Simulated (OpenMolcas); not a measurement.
# Mn⁴⁺: multiconfigurational calculation

System: Mn⁴⁺, among 6 point charges of −2 e at 1.64 Å, octahedron (Oh), whose field is part of the energies.
Method: state-averaged CASSCF, active space 3 electrons in the shell 3d, basis ANO-RCC-VDZP, DKH2 scalar Hamiltonian, spin-orbit coupling by RASSI with atomic mean-field integrals (OpenMolcas).

**Key numbers**

```tsv
quantity	value
outcome	converged
energy of the lowest spin-free term	−1169.08180 hartree
energy of the lowest spin-orbit level	−1169.08208 hartree
largest spread among components of a term	0.0 cm⁻¹
hardware	1 CPU thread, shared host
wall time	11 s
```

**Remarks**

Without dynamic correlation the splittings between terms come out too large, often by 20 to 50 %. Caveats: point charges lack covalency, field too small at true ligand charges.

**Input**
```
&GATEWAY
Coord
1

Mn 0.0 0.0 0.0
Basis=ANO-RCC-VDZP
Group=XYZ
NoMove
AngMom=0.0 0.0 0.0
AMFI
XField
3 Angstrom 0
1.640000 0.000000 0.000000 -2.000000
0.000000 1.640000 0.000000 -2.000000
0.000000 0.000000 1.640000 -2.000000
&SEWARD
&RASSCF
FileOrb=start.orb
Symmetry=1
Spin=4
nActEl=3 0 0
Inactive=3 6
Ras2=5 0
CIRoot=10 10 1
SDav=10
CIMx=300
Iter=120 100
PrWF=0.3
OrbListing=Nothing
MaxOrb=0
>>> COPY $Project.JobIph JOB001
&RASSCF
FileOrb=start.orb
Symmetry=1
Spin=2
nActEl=3 0 0
Inactive=3 6
Ras2=5 0
CIRoot=40 40 1
SDav=40
CIMx=300
Iter=120 100
PrWF=0.3
OrbListing=Nothing
MaxOrb=0
>>> COPY $Project.JobIph JOB002
&RASSI
NrOfJobIphs=2 10 40
1 2 3 4 5 6 7 8 9 10
1 2 3 4 5 6 7 8 9 10 11 12 13 14 15 16 17 18 19 20 21 22 23 24 25 26 27
28 29 30 31 32 33 34 35 36 37 38 39 40
IphNames
JOB001
JOB002
EJob
SpinOrbit
DIPRint=1.0
SOCoupling=1000.0
Subsets=2
Property=9
'ANGMOM' 1 'ANGMOM' 2 'ANGMOM' 3 'MLTPL  1' 1 'MLTPL  1' 2 'MLTPL  1' 3
'AMFI' 1 'AMFI' 2 'AMFI' 3
SOProperty=3
'ANGMOM' 1 'ANGMOM' 2 'ANGMOM' 3
```

The file start.orb holds starting orbitals from an earlier step. A driver script formed the levels outside the program, from RASSI's spin-orbit matrix and the active-space energies, averaged over the components of each term or state.

**Log (extracts)**
```
--- SEWARD ---
Basis set label: MN.ANO-RCC...5S4P2D1F.

      Electronic valence basis set:
      ------------------
      Associated Effective Charge  25.000000 au
      Associated Actual Charge     25.000000 au
      Nuclear Model: Point charge

      Shell  nPrim  nBasis  Cartesian Spherical Contaminant
         s      21       5        X
         p      15       4        X
         d      10       2                 X
         f       6       1                 X
                  Relativistic Douglas-Kroll-Hess integrals:
                    - DKH order of Hamiltonian: 2
                    - DKH order of Properties : 0
                  Atomic mean-field integrals
--- RASSCF ---
Wave function specifications:
      -----------------------------

      Number of closed shell electrons          18
      Number of electrons in active shells       3
      Max number of holes in RAS1 space          0
      Max nr of electrons in RAS3 space          0
      Number of inactive orbitals                9
      Number of active orbitals                  5
      Number of secondary orbitals              20
      Spin quantum number                      1.5
      State symmetry                             1
Orbital specifications:
      -----------------------

      Symmetry species                           1   2
                                                ag  au
      Frozen orbitals                            0   0
      Inactive orbitals                          3   6
      Active orbitals                            5   0
      RAS1 orbitals                              0   0
      RAS2 orbitals                              5   0
      RAS3 orbitals                              0   0
      Secondary orbitals                         7  13
      Deleted orbitals                           0   0
      Number of basis functions                 15  19
      Number of CSFs                            10
      Number of root(s) required                10
      Iter CI   SX   CI       RASSCF       Energy    max ROT     max BLB   max BLB  Level Ln srch  Step   QN
          iter iter root      energy       change     param      element    value   shift minimum  type update
 Nr of preliminary CI iterations:   1
      Total energies have been shifted. Add                -1000.00 au
        1   1    6    0  -168.62897888    0.00E+00  -2.36E-01*   5  11 2 -5.93E-01*  0.18   0.00    SX    NO
        2   1    6    0  -169.00770233   -3.79E-01*  1.83E-02    6  12 2  1.83E-01*  0.44   0.00    SX    NO
        3   1    5    0  -169.01796633   -1.03E-02* -9.16E-03    2  11 2  1.42E-02*  0.40   0.00    SX    NO
        4   1    5    0  -169.01835878   -3.92E-04*  7.87E-04    6  12 2  7.47E-03*  0.41   0.00    SX    NO
        5   1    4    0  -169.01837602   -1.72E-05* -3.61E-04    2  11 2  6.57E-04*  0.40   0.88    QN   YES
        6   1    4    0  -169.01837680   -7.80E-07*  4.67E-05    4  10 2  5.84E-05   0.41   1.08    QN   YES
        7   1    3    0  -169.01837681   -9.34E-09   1.96E-06    4  10 2  6.51E-06   0.41   1.04    QN   YES
      Convergence after  7 iterations
        8   1    3    0  -169.01837681   -3.73E-11   1.96E-06    6   9 2 -8.06E-07   0.41   1.04    QN   YES
      Natural orbitals and occupation numbers for root  1
      sym 1:   1.000000   1.000000   0.000000   1.000000   0.000000
      Natural orbitals and occupation numbers for root  2
      sym 1:   1.000000   0.963249   0.963249   0.036751   0.036751
      Natural orbitals and occupation numbers for root  3
      sym 1:   1.000000   0.037088   0.962912   0.962912   0.037088
::    RASSCF root number  1 Total energy:  -1169.08179636
::    RASSCF root number  2 Total energy:  -1169.05181799
::    RASSCF root number  3 Total energy:  -1169.05181799
::    RASSCF root number  4 Total energy:  -1169.05181799
::    RASSCF root number  5 Total energy:  -1169.02938745
::    RASSCF root number  6 Total energy:  -1169.02938745
::    RASSCF root number  7 Total energy:  -1169.02938745
::    RASSCF root number  8 Total energy:  -1168.95278513
::    RASSCF root number  9 Total energy:  -1168.95278513
::    RASSCF root number 10 Total energy:  -1168.95278513
--- RASSCF ---
Wave function specifications:
      -----------------------------

      Number of closed shell electrons          18
      Number of electrons in active shells       3
      Max number of holes in RAS1 space          0
      Max nr of electrons in RAS3 space          0
      Number of inactive orbitals                9
      Number of active orbitals                  5
      Number of secondary orbitals              20
      Spin quantum number                      0.5
      State symmetry                             1
Orbital specifications:
      -----------------------

      Symmetry species                           1   2
                                                ag  au
      Frozen orbitals                            0   0
      Inactive orbitals                          3   6
      Active orbitals                            5   0
      RAS1 orbitals                              0   0
      RAS2 orbitals                              5   0
      RAS3 orbitals                              0   0
      Secondary orbitals                         7  13
      Deleted orbitals                           0   0
      Number of basis functions                 15  19
      Number of CSFs                            40
      Number of root(s) required                40
      Iter CI   SX   CI       RASSCF       Energy    max ROT     max BLB   max BLB  Level Ln srch  Step   QN
          iter iter root      energy       change     param      element    value   shift minimum  type update
 Nr of preliminary CI iterations:   1
      Total energies have been shifted. Add                -1000.00 au
        1   1    3    0  -168.88509915    0.00E+00   1.12E-02    8  15 1 -1.16E-02*  0.40   0.00    SX    NO
        2   1    5    0  -168.88589208   -7.93E-04* -9.11E-04    6  12 2 -1.00E-02*  0.38   0.00    SX    NO
        3   1    4    0  -168.88592629   -3.42E-05*  5.08E-04    3  12 2 -7.84E-04*  0.38   0.00    SX    NO
        4   1    4    0  -168.88592786   -1.57E-06* -4.04E-05    6  12 2 -4.46E-04*  0.38   0.00    SX    NO
        5   1    3    0  -168.88592793   -7.33E-08*  2.25E-05    3  12 2 -3.78E-05   0.38   0.96    QN   YES
        6   1    3    0  -168.88592794   -3.61E-09  -1.91E-06    3  12 2 -2.46E-06   0.38   1.08    QN   YES
      Convergence after  6 iterations
        7   1    3    0  -168.88592794   -2.30E-11  -1.91E-06    6   9 2  2.29E-07   0.38   1.08    QN   YES
      Natural orbitals and occupation numbers for root  1
      sym 1:   0.988133   0.902099   0.089745   0.965903   0.054120
      Natural orbitals and occupation numbers for root  2
      sym 1:   0.915957   1.001991   0.054120   0.938187   0.089745
      Natural orbitals and occupation numbers for root  3
      sym 1:   0.948213   0.868418   0.065354   0.958528   0.159487
::    RASSCF root number  1 Total energy:  -1168.97756954
::    RASSCF root number  2 Total energy:  -1168.97756954
::    RASSCF root number  3 Total energy:  -1168.97314047
::    RASSCF root number  4 Total energy:  -1168.97314047
::    RASSCF root number  5 Total energy:  -1168.97314047
::    RASSCF root number  6 Total energy:  -1168.96027543
::    RASSCF root number  7 Total energy:  -1168.95313689
::    RASSCF root number  8 Total energy:  -1168.95313689
::    RASSCF root number  9 Total energy:  -1168.95313689
::    RASSCF root number 10 Total energy:  -1168.93817596
::    RASSCF root number 11 Total energy:  -1168.93817596
::    RASSCF root number 12 Total energy:  -1168.93817596
::    RASSCF root number 13 Total energy:  -1168.93617405
::    RASSCF root number 14 Total energy:  -1168.93617405
::    RASSCF root number 15 Total energy:  -1168.93617405
::    RASSCF root number 16 Total energy:  -1168.92534998
::    RASSCF root number 17 Total energy:  -1168.92534998
::    RASSCF root number 18 Total energy:  -1168.91388273
::    RASSCF root number 19 Total energy:  -1168.91388273
::    RASSCF root number 20 Total energy:  -1168.91388273
::    RASSCF root number 21 Total energy:  -1168.90575553
::    RASSCF root number 22 Total energy:  -1168.90575553
::    RASSCF root number 23 Total energy:  -1168.90575553
::    RASSCF root number 24 Total energy:  -1168.89825729
::    RASSCF root number 25 Total energy:  -1168.89825729
::    RASSCF root number 26 Total energy:  -1168.89825729
::    RASSCF root number 27 Total energy:  -1168.87843072
::    RASSCF root number 28 Total energy:  -1168.87843072
::    RASSCF root number 29 Total energy:  -1168.83973853
::    RASSCF root number 30 Total energy:  -1168.83634914
--- RASSI ---
SPIN-FREE ENERGIES:
  (Shifted by EMIN (a.u.) =      -1169.0817963609)

 SF State       Relative EMIN(au)   Rel lowest level(eV)    D:o, cm**(-1)      L_eff

     1             0.0000000000        0.0000000000              0.0000         3.0
     2             0.0299783718        0.8157530527           6579.4921         3.0
     3             0.0299783718        0.8157530527           6579.4921         3.0
     4             0.0299783718        0.8157530527           6579.4921         3.0
     5             0.0524089100        1.4261190920          11502.4262         3.0
     6             0.0524089100        1.4261190920          11502.4262         3.0
     7             0.0524089100        1.4261190920          11502.4262         3.0
    11             0.1042268239        2.8361563624          22875.1438         4.0
    12             0.1042268239        2.8361563624          22875.1438         4.0
    13             0.1086558904        2.9566774010          23847.2115         4.1
    14             0.1086558904        2.9566774010          23847.2115         4.1
    15             0.1086558904        2.9566774010          23847.2115         4.1
    16             0.1215209275        3.3067528944          26670.7608         4.0
    17             0.1286594725        3.5010025995          28237.4903         3.7
    18             0.1286594725        3.5010025995          28237.4903         3.7
    19             0.1286594725        3.5010025995          28237.4903         3.7
     8             0.1290112287        3.5105743750          28314.6919         1.1
     9             0.1290112287        3.5105743750          28314.6919         1.1
    10             0.1290112287        3.5105743750          28314.6919         1.1
    20             0.1436203970        3.9081100957          31521.0337         4.5
    21             0.1436203970        3.9081100957          31521.0337         4.5
    22             0.1436203970        3.9081100957          31521.0337         4.5
    23             0.1456223121        3.9625849816          31960.4033         3.9
    24             0.1456223121        3.9625849816          31960.4033         3.9
    25             0.1456223121        3.9625849816          31960.4033         3.9
    26             0.1564463798        4.2571228672          34336.0115         3.9
    27             0.1564463798        4.2571228672          34336.0115         3.9
    28             0.1679136325        4.5691627110          36852.7826         3.4
    29             0.1679136325        4.5691627110          36852.7826         3.4
    30             0.1679136325        4.5691627110          36852.7826         3.4
    31             0.1760408324        4.7903150861          38636.4968         4.7
    32             0.1760408324        4.7903150861          38636.4968         4.7
    33             0.1760408324        4.7903150861          38636.4968         4.7
    34             0.1835390725        4.9943525930          40282.1703         3.2
    35             0.1835390725        4.9943525930          40282.1703         3.2
    36             0.1835390725        4.9943525930          40282.1703         3.2
    37             0.2033656414        5.5338610184          44633.5992         3.6
    38             0.2033656414        5.5338610184          44633.5992         3.6
    39             0.2420578358        6.5867292641          53125.5543         3.0
    40             0.2454472246        6.6789592325          53869.4391         3.0
Eigenvalues of complex Hamiltonian:
   -----------------------------------
  (Shifted by EMIN (a.u.) =      -1169.0817963609)

 SO State       Relative EMIN(au)   Rel lowest level(eV)    D:o, cm**(-1)     J-value

     1            -0.0002798390        0.0000000000              0.0000         2.6
     2            -0.0002798390        0.0000000000              0.0000         2.6
     3            -0.0002798390        0.0000000000              0.0000         2.7
     4            -0.0002798390        0.0000000000              0.0000         2.6
     5             0.0290906208        0.7992109249           6446.0708         2.5
     6             0.0290906208        0.7992109249           6446.0708         2.5
     7             0.0295837815        0.8126305110           6554.3071         2.6
     8             0.0295837815        0.8126305110           6554.3071         2.8
     9             0.0295837815        0.8126305110           6554.3071         2.6
    10             0.0295837815        0.8126305110           6554.3071         2.8
    11             0.0300775126        0.8260656200           6662.6686         2.9
    12             0.0300775126        0.8260656200           6662.6686         2.6
    13             0.0300775126        0.8260656200           6662.6686         2.8
    14             0.0300775126        0.8260656200           6662.6686         2.7
    15             0.0303642127        0.8338671257           6725.5919         2.9
    16             0.0303642127        0.8338671257           6725.5919         2.9
    17             0.0509889310        1.3950943025          11252.1944         2.3
    18             0.0509889310        1.3950943025          11252.1944         2.3
    19             0.0512376337        1.4018618470          11306.7783         2.6
    20             0.0512376337        1.4018618470          11306.7783         2.5
    21             0.0512376337        1.4018618470          11306.7783         2.5
    22             0.0512376337        1.4018618470          11306.7783         2.4
    23             0.0534019346        1.4607554755          11781.7875         2.6
    24             0.0534019346        1.4607554755          11781.7875         3.5
    25             0.0534019346        1.4607554755          11781.7875         2.6
    26             0.0534019346        1.4607554755          11781.7875         3.6
    27             0.0546611574        1.4950206717          12058.1549         3.4
    28             0.0546611574        1.4950206717          12058.1549         3.4
    29             0.1039162706        2.8353205823          22868.4027         3.0
    30             0.1039162706        2.8353205823          22868.4027         3.0
    31             0.1039162706        2.8353205823          22868.4027         3.2
    32             0.1039162706        2.8353205823          22868.4027         3.2
    33             0.1083656760        2.9563950702          23844.9343         3.3
    34             0.1083656760        2.9563950702          23844.9343         3.3
    35             0.1083656760        2.9563950702          23844.9343         3.7
    36             0.1083656760        2.9563950702          23844.9343         3.7
    37             0.1090785308        2.9757928401          24001.3879         3.0
    38             0.1090785308        2.9757928401          24001.3879         3.0
    39             0.1218677283        3.3238046307          26808.2923         3.4
    40             0.1218677283        3.3238046307          26808.2923         3.4
    41             0.1273178306        3.4721094700          28004.4515         0.6
Weights of the five most important spin-orbit-free states for each spin-orbit state.

 SO State  Total energy (au)           Spin-free states, spin, and weights
 -------------------------------------------------------------------------------------------------------
    1        -0.000280       1 1.5  0.9923    4 1.5  0.0031    3 1.5  0.0030    2 1.5  0.0011   17 0.5  0.0002
    2        -0.000280       1 1.5  0.9923    4 1.5  0.0026    3 1.5  0.0023    2 1.5  0.0023   17 0.5  0.0002
    3        -0.000280       1 1.5  0.9923    2 1.5  0.0040    3 1.5  0.0020    4 1.5  0.0012   18 0.5  0.0002
    4        -0.000280       1 1.5  0.9923    4 1.5  0.0028    3 1.5  0.0023    2 1.5  0.0022   19 0.5  0.0002
    5         0.029091       4 1.5  0.3324    2 1.5  0.3324    3 1.5  0.3324    5 1.5  0.0008    7 1.5  0.0008
    6         0.029091       4 1.5  0.3324    3 1.5  0.3324    2 1.5  0.3324    5 1.5  0.0008    6 1.5  0.0008
    7         0.029584       4 1.5  0.4662    3 1.5  0.2621    2 1.5  0.2536    1 1.5  0.0068    5 1.5  0.0053
    8         0.029584       3 1.5  0.4687    2 1.5  0.3026    4 1.5  0.2107    1 1.5  0.0068    7 1.5  0.0050
    9         0.029584       4 1.5  0.4440    2 1.5  0.3520    3 1.5  0.1859    1 1.5  0.0068    5 1.5  0.0050
   10         0.029584       2 1.5  0.4010    3 1.5  0.3925    4 1.5  0.1885    1 1.5  0.0068    7 1.5  0.0044
   11         0.030078       4 1.5  0.4631    3 1.5  0.2836    2 1.5  0.2407    6 1.5  0.0048    7 1.5  0.0043
   12         0.030078       2 1.5  0.4176    3 1.5  0.3747    4 1.5  0.1952    5 1.5  0.0055    7 1.5  0.0031
```

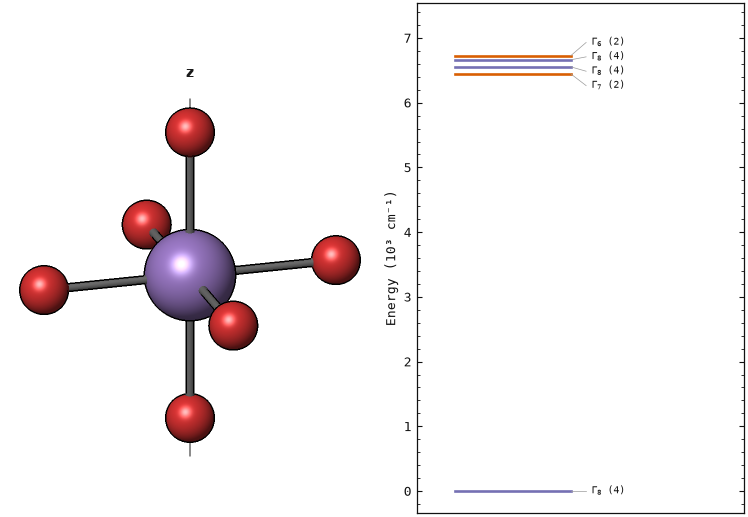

Figure 1. Mn⁴⁺ (3d³) among 6 point charges of −2 e at 1.64 Å, arranged as: octahedron (Oh), with its levels. Labels give the representation in O, Td, D4 or D3 as the site allows (double group for half-integer spin) where it could be assigned and, in brackets, the degeneracy; spin-free states, where drawn, share the zero of the spin-orbit levels. The ground level is Γ₈, 4-fold degenerate, 100 % from states of spin multiplicity 4. The next level lies at 6,450 cm⁻¹ (Γ₇).
